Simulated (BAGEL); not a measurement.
# C4H4S (thiophene): HF/6-31G(d) (density fitting with cc-pvqz-jkfit, spherical functions)

What is the vertical ionisation energy of C4H4S (thiophene) at HF/6-31G* (density fitting with cc-pvqz-jkfit, spherical functions)? 

The results are computed with BAGEL 1.2.2.

1 further run of the same task is left out (set aside as unsound or not needed). Runs told in other sessions of the task aren't counted.

**What was measured.**

From NIST CCCBDB, for the gas: dipole moment 0.55 D.

The runs below are set against these values where they give the same quantity.

### 1 The structure to begin with

The species is C4H4S (9 atoms), meant as a singlet with charge 0. SMILES: `c1ccsc1`. Geometry: relaxed at PBE0-D4/def2-TZVP.

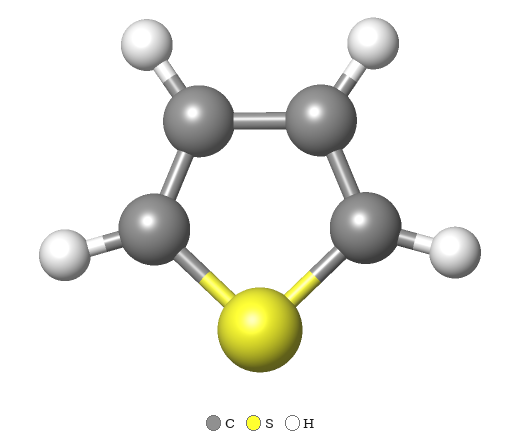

Viewed from a chosen angle; carbon grey, sulfur yellow, hydrogen white.

### 2 The energy at HF/6-31G(d) (density fitting with cc-pvqz-jkfit, spherical functions)

job.json

```json
{ "bagel" : [

{
  "title" : "molecule",
  "basis" : "6-31gs.json",
  "df_basis" : "cc-pvqz-jkfit",
  "angstrom" : true,
  "geometry" : [
    { "atom" : "C", "xyz" : [    0.186540,    0.976610,    0.011980 ] },
    { "atom" : "C", "xyz" : [    0.967950,   -0.201570,    0.105640 ] },
    { "atom" : "C", "xyz" : [    0.212410,   -1.334510,    0.033830 ] },
    { "atom" : "S", "xyz" : [   -1.442710,   -0.968540,   -0.146990 ] },
    { "atom" : "C", "xyz" : [   -1.143300,    0.709570,   -0.128670 ] },
    { "atom" : "H", "xyz" : [    0.592310,    1.978910,    0.047300 ] },
    { "atom" : "H", "xyz" : [    2.043620,   -0.209320,    0.221250 ] },
    { "atom" : "H", "xyz" : [    0.542160,   -2.361140,    0.077720 ] },
    { "atom" : "H", "xyz" : [   -1.958980,    1.409980,   -0.222080 ] }
  ]
},
{
  "title" : "hf"
},
{
  "title" : "print",
  "file" : "orbitals.molden",
  "orbitals" : true
}

]}
```

The basis set 6-31G* is read from a file made from the Basis Set Exchange's data (not shown).

On the command line:

```sh
$ BAGEL_NUM_THREADS=1 BAGEL job.json > job.out
```

Output:

```text
* using 1 threads per process

  ===============================================================
  ===============================================================

  *** Geometry ***

  { "atom" : "C", "xyz" : [      0.352510,      1.845525,      0.022639 ] },
  { "atom" : "C", "xyz" : [      1.829160,     -0.380912,      0.199631 ] },
  { "atom" : "C", "xyz" : [      0.401397,     -2.521858,      0.063929 ] },
  { "atom" : "S", "xyz" : [     -2.726327,     -1.830275,     -0.277771 ] },
  { "atom" : "C", "xyz" : [     -2.160524,      1.340893,     -0.243151 ] },
  { "atom" : "H", "xyz" : [      1.119304,      3.739598,      0.089384 ] },
  { "atom" : "H", "xyz" : [      3.861882,     -0.395557,      0.418102 ] },
  { "atom" : "H", "xyz" : [      1.024534,     -4.461908,      0.146870 ] },
  { "atom" : "H", "xyz" : [     -3.701936,      2.664476,     -0.419670 ] },

  Number of auxiliary basis functions:      776

  Since a DF basis is specified, we compute 2- and 3-index integrals:
    o Being stored without compression. Storage requirement is 0.042 GB

  Number of basis functions:       82
  Number of electrons      :       44

    * METHOD: MOLECULE                             0.80

  *** RHF ***

  === Nuclear Repulsion ===
   203.8798328789

      * DIIS with orbital gradients will be used.

  === RHF iteration (6-31gs.json) ===
      0       -551.16691668          0.01423907           0.15
      1       -551.25985182          0.00709682           0.15
      2       -551.28395646          0.00204016           0.15
      3       -551.28688791          0.00046783           0.15
      4       -551.28704460          0.00015967           0.15
      5       -551.28709515          0.00006224           0.14
      6       -551.28710574          0.00001689           0.14
      7       -551.28710643          0.00000395           0.14
      8       -551.28710645          0.00000159           0.16
      9       -551.28710645          0.00000056           0.16
     10       -551.28710645          0.00000018           0.15
     11       -551.28710645          0.00000007           0.14
     12       -551.28710645          0.00000003           0.14
     13       -551.28710645          0.00000001           0.13
    * SCF iteration converged.

    * Permanent dipole moment:
           (   -0.248104,    -0.166559,    -0.025271) a.u.

    * METHOD: HF                                   2.35

    * METHOD: PRINT                                0.02

  ===============================================================
```

Run time: 3.6 s. Hardware: 1 thread of Arm Neoverse V1, shared host; peak memory 0.16 GiB.

### 3 The doublet cation

calc.json

```json
{ "bagel" : [

{
  "title" : "molecule",
  "basis" : "6-31gs.json",
  "df_basis" : "cc-pvqz-jkfit",
  "angstrom" : true,
  "geometry" : [
    { "atom" : "C", "xyz" : [    0.186540,    0.976610,    0.011980 ] },
    { "atom" : "C", "xyz" : [    0.967950,   -0.201570,    0.105640 ] },
    { "atom" : "C", "xyz" : [    0.212410,   -1.334510,    0.033830 ] },
    { "atom" : "S", "xyz" : [   -1.442710,   -0.968540,   -0.146990 ] },
    { "atom" : "C", "xyz" : [   -1.143300,    0.709570,   -0.128670 ] },
    { "atom" : "H", "xyz" : [    0.592310,    1.978910,    0.047300 ] },
    { "atom" : "H", "xyz" : [    2.043620,   -0.209320,    0.221250 ] },
    { "atom" : "H", "xyz" : [    0.542160,   -2.361140,    0.077720 ] },
    { "atom" : "H", "xyz" : [   -1.958980,    1.409980,   -0.222080 ] }
  ]
},
{
  "title" : "uhf",
  "charge" : 1,
  "nopen" : 1
},
{
  "title" : "print",
  "file" : "orbitals.molden",
  "orbitals" : true
}

]}
```

The basis set 6-31G* is read from a file made from the Basis Set Exchange's data (not shown).

On the command line:

```sh
$ BAGEL_NUM_THREADS=1 BAGEL calc.json > calc.out
```

Output:

```text
* using 1 threads per process

  ===============================================================
  ===============================================================

  *** Geometry ***

  { "atom" : "C", "xyz" : [      0.352510,      1.845525,      0.022639 ] },
  { "atom" : "C", "xyz" : [      1.829160,     -0.380912,      0.199631 ] },
  { "atom" : "C", "xyz" : [      0.401397,     -2.521858,      0.063929 ] },
  { "atom" : "S", "xyz" : [     -2.726327,     -1.830275,     -0.277771 ] },
  { "atom" : "C", "xyz" : [     -2.160524,      1.340893,     -0.243151 ] },
  { "atom" : "H", "xyz" : [      1.119304,      3.739598,      0.089384 ] },
  { "atom" : "H", "xyz" : [      3.861882,     -0.395557,      0.418102 ] },
  { "atom" : "H", "xyz" : [      1.024534,     -4.461908,      0.146870 ] },
  { "atom" : "H", "xyz" : [     -3.701936,      2.664476,     -0.419670 ] },

  Number of auxiliary basis functions:      776

  Since a DF basis is specified, we compute 2- and 3-index integrals:
    o Being stored without compression. Storage requirement is 0.042 GB

  Number of basis functions:       82
  Number of electrons      :       44

    * METHOD: MOLECULE                             0.77

  *** Open-shell HF ***

  === Nuclear Repulsion ===
   203.8798328789

      * DIIS with orbital gradients will be used.

  === UHF iteration (6-31gs.json) ===
      0       -550.89941259          0.02424972           0.30
      1       -550.99283946          0.00894260           0.30
      2       -551.00517655          0.00399234           0.29
      3       -551.00837366          0.00120871           0.29
      4       -551.00926722          0.00032006           0.29
      5       -551.00945140          0.00019810           0.29
      6       -551.00957388          0.00007861           0.31
      7       -551.00959473          0.00003305           0.32
      8       -551.00959888          0.00000937           0.30
      9       -551.00959934          0.00000318           0.30
     10       -551.00959947          0.00000197           0.29
     11       -551.00959955          0.00000155           0.30
     12       -551.00959957          0.00000103           0.29
     13       -551.00959959          0.00000030           0.30
     14       -551.00959959          0.00000010           0.29
     15       -551.00959959          0.00000005           0.30
     16       -551.00959959          0.00000001           0.29
     17       -551.00959959          0.00000001           0.29
    * SCF iteration converged.

    * S^2 (UHF) is 0.8198

    * Permanent dipole moment:
           (   -0.591330,    -0.397089,    -0.060242) a.u.

    * METHOD: UHF                                  5.63

    * METHOD: PRINT                                0.02

  ===============================================================
```

It took 6.6 s on 1 thread of Arm Neoverse V1, shared host; peak memory 0.16 GiB.

### 4 Outcome

At HF/6-31G* (density fitting with cc-pvqz-jkfit, spherical functions):

| quantity | value |
| --- | --- |
| singlet C4H4S: total energy | -551.28711 Eh |
| singlet C4H4S: dipole moment | 0.76 D |
| singlet C4H4S: HOMO energy | -8.79 eV |
| singlet C4H4S: LUMO energy | 3.67 eV |
| singlet C4H4S: HOMO–LUMO gap | 12.46 eV |
| doublet cation: total energy | -551.00960 Eh |
| doublet cation: ⟨S²⟩ | 0.820 |
| vertical ionisation energy (to the doublet cation) | 7.551 eV |

The vertical ionisation energy comes to 7.55 eV (729 kJ/mol). −ε(HOMO) before ionisation, 8.79 eV, is 1.24 eV above this ionisation energy. At HF/6-31G*: Experiment gives 0.55 D for the dipole moment (NIST CCCBDB), so the computed value is 0.21 D (39 %) too high.
